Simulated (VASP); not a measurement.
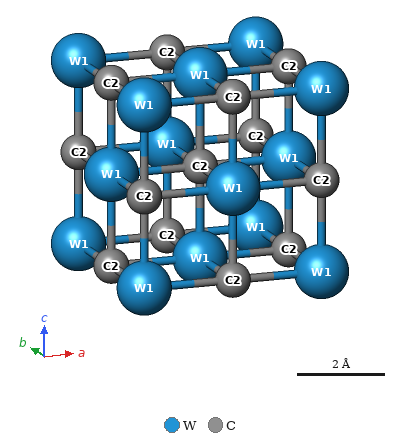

Figure 1. The structure as given in the input (ball-and-stick view of the cell 4 times as large as that of the calculation, set on its symmetry axes, seen slightly off an axis; atoms are numbered from 1 in the order of the input). Near neighbours in the crystal (not all of them lie inside the picture): W has 6 C at 2.19 Å; C has 6 W at 2.19 Å.

## Geometry relaxation, with input and output: WC

- system: WC (Fm-3m, 2 atoms in the cell)
- method: Kohn-Sham DFT of a periodic cell, PBE, VASP PAW PBE potentials, recommended, no spin polarisation (VASP 6.6.1)

The structure derives from a Materials Project entry. It belongs to a series of runs on one base structure; here: strain = 0.0.

OSZICAR:
```
N       E                     dE             d eps       ncg     rms          rms(c)
DAV:   1     0.112342187514E+03    0.11234E+03   -0.98046E+03  1222   0.154E+03
DAV:   2    -0.205202298571E+02   -0.13286E+03   -0.12927E+03  1387   0.382E+02
DAV:   3    -0.250079598465E+02   -0.44877E+01   -0.43373E+01  1442   0.623E+01
DAV:   4    -0.250623119331E+02   -0.54352E-01   -0.54159E-01  1382   0.691E+00
DAV:   5    -0.250627207225E+02   -0.40879E-03   -0.40878E-03  1417   0.648E-01    0.307E+01
RMM:   6    -0.215676590761E+02    0.34951E+01   -0.99872E+00  1349   0.226E+01    0.856E+00
RMM:   7    -0.215856292903E+02   -0.17970E-01   -0.94475E-01  1305   0.712E+00    0.559E+00
RMM:   8    -0.215738632659E+02    0.11766E-01   -0.12146E-01  1282   0.244E+00    0.922E-01
RMM:   9    -0.215733246355E+02    0.53863E-03   -0.59724E-02  1339   0.145E+00    0.267E-01
RMM:  10    -0.215719598515E+02    0.13648E-02   -0.84854E-03  1303   0.805E-01    0.101E-01
RMM:  11    -0.215719245552E+02    0.35296E-04   -0.20924E-03  1382   0.335E-01    0.608E-02
RMM:  12    -0.215718812113E+02    0.43344E-04   -0.23829E-04  1347   0.152E-01    0.244E-02
RMM:  13    -0.215718753636E+02    0.58477E-05   -0.79239E-05  1283   0.670E-02    0.125E-02
RMM:  14    -0.215718757234E+02   -0.35980E-06   -0.91969E-06  1034   0.264E-02
   1 F= -.21571876E+02 E0= -.21568623E+02  d E =-.215719E+02
```

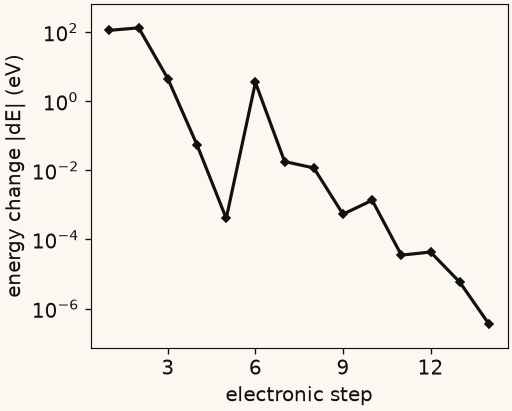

Figure 2. Convergence of the self-consistent field: energy change |dE| against the electronic step. It takes 14 electronic steps. The density is held fixed in the first few steps, and dE rises again when its update begins.

Parts of OUTCAR:
```
SYSTEM = WC
   PREC = Accurate
   ENCUT = 520
   EDIFF = 1E-6
   ISMEAR = -1
   LREAL = .FALSE.
   LASPH = .TRUE.
   NELM = 100
   ISIF = 2
   GGA = PE
   IBRION = 2
   NSW = 40
   EDIFFG = -0.01

 ion  position               nearest neighbor table
   1  0.000  0.000  0.000-   2 2.19   2 2.19   2 2.19   2 2.19   2 2.19   2 2.19
   2  0.500  0.500  0.500-   1 2.19   1 2.19   1 2.19   1 2.19   1 2.19   1 2.19

  LATTYP: Found a face centered cubic cell.
 ALAT       =     4.3853680000

  Lattice vectors:

 A1 = (   0.0000000000,   2.1926840000,   2.1926840000)
 A2 = (   2.1926840000,   0.0000000000,   2.1926840000)
 A3 = (   2.1926840000,   2.1926840000,   0.0000000000)

Analysis of symmetry for initial positions (statically):
=====================================================================
 Subroutine PRICEL returns:
 Original cell was already a primitive cell.

 Routine SETGRP: Setting up the symmetry group for a
 face centered cubic supercell.

 Subroutine GETGRP returns: Found 48 space group operations
 (whereof 48 operations were pure point group operations)
 out of a pool of 48 trial point group operations.

The static configuration has the point symmetry O_h .

Analysis of symmetry for dynamics (positions and initial velocities):
=====================================================================
 Subroutine PRICEL returns:
 Original cell was already a primitive cell.

 Routine SETGRP: Setting up the symmetry group for a
 face centered cubic supercell.

 Subroutine GETGRP returns: Found 48 space group operations
 (whereof 48 operations were pure point group operations)
 out of a pool of 48 trial point group operations.

The dynamic configuration has the point symmetry O_h .

 Subroutine INISYM returns: Found 48 space group operations
 (whereof 48 operations are pure point group operations),
 and found     1 'primitive' translations

----------------------------------------------------------------------------------------

                                     Primitive cell

  volume of cell :      21.0842

  direct lattice vectors                    reciprocal lattice vectors
     0.000000000  2.192684000  2.192684000    -0.228031034  0.228031034  0.228031034
     2.192684000  0.000000000  2.192684000     0.228031034 -0.228031034  0.228031034
     2.192684000  2.192684000  0.000000000     0.228031034  0.228031034 -0.228031034

  length of vectors
     3.100923451  3.100923451  3.100923451     0.394961337  0.394961337  0.394961337

  position of ions in fractional coordinates (direct lattice)
     0.000000000  0.000000000  0.000000000
     0.500000000  0.500000000  0.500000000

  ion indices of the primitive-cell ions
   primitive index   ion index
                 1           1
                 2           2

----------------------------------------------------------------------------------------

 KPOINTS: Automatic mesh

Automatic generation of k-mesh.
 Grid dimensions read from file:
 generate k-points for:   10   10   10

 Generating k-lattice:

  Cartesian coordinates                     Fractional coordinates (reciprocal lattice)
    -0.022803103  0.022803103  0.022803103     0.100000000  0.000000000  0.000000000
     0.022803103 -0.022803103  0.022803103     0.000000000  0.100000000  0.000000000
     0.022803103  0.022803103 -0.022803103     0.000000000  0.000000000  0.100000000

  Length of vectors
     0.039496134  0.039496134  0.039496134

  Shift w.r.t. Gamma in fractional coordinates (k-lattice)
     0.000000000  0.000000000  0.000000000

 Subroutine IBZKPT returns following result:
 ===========================================

 Found     47 irreducible k-points:

 Following reciprocal coordinates:
            Coordinates               Weight
  0.000000  0.000000  0.000000      1.000000
  0.100000  0.000000  0.000000      8.000000
  0.200000  0.000000  0.000000      8.000000
  0.300000  0.000000  0.000000      8.000000
  0.400000  0.000000  0.000000      8.000000
  0.500000  0.000000  0.000000      4.000000
  0.100000  0.100000  0.000000      6.000000
  0.200000  0.100000  0.000000     24.000000
  0.300000  0.100000  0.000000     24.000000
  0.400000  0.100000  0.000000     24.000000
  0.500000  0.100000  0.000000     24.000000
 -0.400000  0.100000  0.000000     24.000000
 -0.300000  0.100000  0.000000     24.000000
 -0.200000  0.100000  0.000000     24.000000
 -0.100000  0.100000  0.000000     12.000000
  0.200000  0.200000  0.000000      6.000000
  0.300000  0.200000  0.000000     24.000000
  0.400000  0.200000  0.000000     24.000000
  0.500000  0.200000  0.000000     24.000000
 -0.400000  0.200000  0.000000     24.000000
 -0.300000  0.200000  0.000000     24.000000
 -0.200000  0.200000  0.000000     12.000000
  0.300000  0.300000  0.000000      6.000000
  0.400000  0.300000  0.000000     24.000000
 [... further k-points ...]
   k-points           NKPTS =     47   k-points in BZ     NKDIM =     47   number of bands    NBANDS=     13
   number of dos      NEDOS =    301   number of ions     NIONS =      2
   total plane-waves  NPLWV =  13824
   dimension x,y,z NGX =    24 NGY =   24 NGZ =   24
   dimension x,y,z NGXF=    48 NGYF=   48 NGZF=   48
   ions per type =               1   1
   NGX,Y,Z   is equivalent  to a cutoff of  12.87, 12.87, 12.87 a.u.
   NGXF,Y,Z  is equivalent  to a cutoff of  25.73, 25.73, 25.73 a.u.
 SYSTEM =  WC
   PREC   = accura    normal or accurate (medium, high low for compatibility)
   ISTART =      0    job   : 0-new  1-cont  2-samecut
   ICHARG =      2    charge: 1-file 2-atom 10-const
   ISPIN  =      1    spin polarized calculation?
   LNONCOLLINEAR =      F non collinear calculations
   LSORBIT =      F    spin-orbit coupling
   LASPH  =      T    aspherical Exc in radial PAW
   ENCUT  =  520.0 eV  38.22 Ry    6.18 a.u.   5.77  5.77  5.77*2*pi/ulx,y,z
   NELM   =    100;   NELMIN=  2; NELMDL= -5     # of ELM steps
   EDIFF  = 0.1E-05   stopping-criterion for ELM
   LREAL  =      F    real-space projection
   EDIFFG = -.1E-01   stopping-criterion for IOM
   NSW    =     40    number of steps for IOM
   IBRION =      2    ionic relax: 0-MD 1-quasi-New 2-CG
   NFREE  =      1    steps in history (QN), initial steepest desc. (CG)
   ISIF   =      2    stress and relaxation
   ISYM   =      2    0-nonsym 1-usesym 2-fastsym
   POTIM  = 0.5000    time-step for ionic-motion
   TEBEG  =    0.0;   TEEND  =   0.0 temperature during run
   PSTRESS=    0.0 pullay stress
   NELECT =      18.0000    total number of electrons
   NUPDOWN=      -1.0000    fix difference up-down
   EMIN   =  10.00;   EMAX   =-10.00  energy-range for DOS
   EFERMI =   0.00;   METHOD = LEGACY
   ISMEAR =    -1;   SIGMA  =   0.05  broadening in eV -4-tet -1-fermi 0-gaus
   EFERMI_NEDOS =   21; number of points for ismear=-14 and -15
   IALGO  =     68    algorithm
   IMIX   =      4    mixing-type and parameters
     AMIX     =   0.40;   BMIX     =  1.00
     AMIX_MAG =   1.60;   BMIX_MAG =  1.00
  volume/ion in A,a.u.               =      10.54        71.14
  Fermi-wavevector in a.u.,A,eV,Ry     =   1.553029  2.934800 32.815887  2.411900
  Thomas-Fermi vector in A             =   2.657319
   LORBIT       =      0    0 simple, 1 ext, 2 COOP (PROOUT), +10 PAW based schemes
   GGA     = PE    functional components
   LHFCALC =     F    Hartree Fock is set to
   AEXX    =    0.0000 exact exchange contribution
   IVDW    =     0    specifies the selected vdW correction
   LEPSILON=     F    determine dielectric tensor
   LRPA    =     F    only Hartree local field effects (RPA)
 conjugate gradient relaxation of ions
 non-spin polarized calculation
 RMM-DIIS sequential band-by-band and
  energy-cutoff  :      520.00
  volume of cell :       21.08
 maximum number of plane-waves:       588
   NGX = 11   NGY = 11   NGZ = 11

 number of electron      18.0000001 magnetization

 Free energy of the ion-electron system (eV)
  ---------------------------------------------------
  ext. energy  EPLUGINS =         0.00000000
  ---------------------------------------------------
  free energy    TOTEN  =       -21.57187572 eV

  energy without entropy =      -21.56537111  energy(sigma->0) =      -21.56862342

 E-fermi :  12.4515     XC(G=0): -13.7146     alpha+bet :-18.4541

 val. band max:       12.3578385098   @ k =   0.3000   0.2000   0.1000
 cond. band min:      12.4911240124   @ k =  -0.1000   0.1000   0.0000
 fundamental gap:      0.1332855027
 Fermi energy:        12.4515226707

 k-point     1 :       0.0000    0.0000    0.0000
  band No.  band energies     occupation
      1     -63.0327      2.00000
      2     -27.0269      2.00000
      3     -27.0269      2.00000
      4     -27.0269      2.00000
      5      -3.4037      2.00000
      6       9.6601      2.00000
      7       9.6601      2.00000
      8       9.6601      2.00000
      9      11.3332      2.00000
     10      11.3332      2.00000
     11      11.3332      2.00000
     12      11.4455      2.00000
     13      11.4455      2.00000

 k-point     2 :       0.1000    0.0000    0.0000
  band No.  band energies     occupation
      1     -63.0292      2.00000
      2     -27.0852      2.00000
      3     -27.0332      2.00000
      4     -27.0332      2.00000
      5      -3.1252      2.00000
      6       8.7442      2.00000
      7       9.1972      2.00000
      8       9.1972      2.00000
      9      10.2727      2.00000
     10      10.2727      2.00000
     11      11.6942      2.00000
     12      13.5159      0.00000
     13      13.5159      0.00000

 k-point     3 :       0.2000    0.0000    0.0000
  band No.  band energies     occupation
      1     -63.0201      2.00000
      2     -27.2351      2.00000
      3     -27.0495      2.00000
      4     -27.0495      2.00000
      5      -2.3375      2.00000
      6       7.0760      2.00000
      7       7.8131      2.00000
      8       7.8131      2.00000
      9      10.8649      2.00000
     10      10.8649      2.00000
     11      12.1565      1.99453
     12      15.8707      0.00000
     13      15.8707      0.00000

 k-point     4 :       0.3000    0.0000    0.0000
  band No.  band energies     occupation
      1     -63.0087      2.00000
      2     -27.4154      2.00000
      3     -27.0696      2.00000
      4     -27.0696      2.00000
      5      -1.1702      2.00000
      6       5.3248      2.00000
      7       6.7226      2.00000
      8       6.7226      2.00000
      9      11.8961      1.99997
     10      11.8961      1.99997
     11      12.7971      0.00199
     12      18.2285      0.00000
     13      18.2300      0.00000

 k-point     5 :       0.4000    0.0000    0.0000
  band No.  band energies     occupation
      1     -62.9995      2.00000
      2     -27.5576      2.00000
      3     -27.0857      2.00000
      4     -27.0857      2.00000
      5       0.1909      2.00000
      6       3.6847      2.00000
      7       6.0519      2.00000
      8       6.0519      2.00000
      9      12.9580      0.00008
     10      12.9580      0.00008
     11      13.8351      0.00000
     12      18.7300      0.00000
     13      20.2331      0.00000

 [... the levels of 18 k-points are left out ...]

 k-point    24 :       0.4000    0.3000    0.0000
  band No.  band energies     occupation
      1     -62.9933      2.00000
      2     -27.4563      2.00000
      3     -27.2034      2.00000
      4     -27.1857      2.00000
      5      -0.9625      2.00000
      6       5.3419      2.00000
      7       6.9032      2.00000
      8       8.7412      2.00000
      9       9.6178      2.00000
     10      13.4380      0.00000
     11      14.8391      0.00000
     12      15.1577      0.00000
     13      18.8025      0.00000

 [... further k-points ...]

------------------------ aborting loop because EDIFF is reached ----------------------------------------

  FORCE on cell =-STRESS in cart. coord.  units (eV):
  Direction    XX          YY          ZZ          XY          YZ          ZX
  --------------------------------------------------------------------------------------
  -------------------------------------------------------------------------------------
  Total       -0.0772961     -0.0772961     -0.0772961     -0.0000000     -0.0000000      0.0000000
  in kB       -5.8736786     -5.8736786     -5.8736786     -0.0000000     -0.0000000      0.0000000
  external PRESSURE =      -5.8736786 kB  Pullay stress =       0.0000000 kB

 VOLUME and BASIS-vectors are now :
 -----------------------------------------------------------------------------
  energy-cutoff  :      520.00
  volume of cell :       21.08
      direct lattice vectors                 reciprocal lattice vectors
     0.000000000  2.192684000  2.192684000    -0.228031034  0.228031034  0.228031034
     2.192684000  0.000000000  2.192684000     0.228031034 -0.228031034  0.228031034
     2.192684000  2.192684000  0.000000000     0.228031034  0.228031034 -0.228031034

 POSITION                                       TOTAL-FORCE (eV/Angst)
 -----------------------------------------------------------------------------------
      0.00000      0.00000      0.00000         0.000000     -0.000000      0.000000
      2.19268      2.19268      2.19268        -0.000000      0.000000     -0.000000
 -----------------------------------------------------------------------------------
    total drift:                                0.000000     -0.000000     -0.000000

  FREE ENERGIE OF THE ION-ELECTRON SYSTEM (eV)
  ---------------------------------------------------
  free  energy   TOTEN  =       -21.5718757234 eV

  energy  without entropy=      -21.5653711086  energy(sigma->0) =      -21.56862342

 reached required accuracy - stopping structural energy minimisation
```

CONTCAR:
```
WC
   1.00000000000000
     0.0000000000000000    2.1926839999999999    2.1926839999999999
     2.1926839999999999    0.0000000000000000    2.1926839999999999
     2.1926839999999999    2.1926839999999999    0.0000000000000000
  W               C
     1     1
Direct
     0.0000000000000000    0.0000000000000000    0.0000000000000000
     0.5000000000000000    0.5000000000000000    0.5000000000000000

  0.00000000E+00  0.00000000E+00  0.00000000E+00
  0.00000000E+00  0.00000000E+00  0.00000000E+00
```

The run was set up as follows.

INCAR:
```
SYSTEM = WC
PREC = Accurate ; ENCUT = 520
EDIFF = 1E-6 ; ISMEAR = -1
SIGMA = 0.05 ; LREAL = .FALSE.
LASPH = .TRUE. ; NELM = 100
ALGO = Fast ; ISIF = 2
LWAVE = .FALSE. ; LCHARG = .FALSE.
GGA = PE ; IBRION = 2
NSW = 40 ; EDIFFG = -0.01
```

KPOINTS:
```
Automatic mesh
0
G
  10 10 10
  0 0 0
```

POSCAR:
```
WC
1.0
    0.0000000000      2.1926840000      2.1926840000
    2.1926840000      0.0000000000      2.1926840000
    2.1926840000      2.1926840000      0.0000000000
W C
1 1
Direct
    0.0000000000      0.0000000000      0.0000000000
    0.5000000000      0.5000000000      0.5000000000
```

Launch command:
```bash
cat potpaw_PBE.64/W_sv/POTCAR potpaw_PBE.64/C/POTCAR > POTCAR
mpirun -np 1 vasp_std > vasp.out
```

Results in brief:

| quantity | value |
| --- | --- |
| outcome | converged |
| space group (tolerance 0.01 Å) | Fm-3m (225) |
| electrons treated | 18 |
| free energy | −21.5719 eV |
| Fermi energy | 12.452 eV |
| gap on the k-point mesh | none (metallic) |
| pressure | −0.59 GPa |
| final volume | 21.08 Å³ |
| largest force (length of the vector) | under 0.001 eV/Å |
| hardware | 1 thread of Intel Xeon (Sapphire Rapids), 192 GiB of memory available, shared host |
| wall time | 8.1 s |
| peak memory | 0.14 GiB |

Notes:

Spin–orbit coupling is left out, which matters for W.
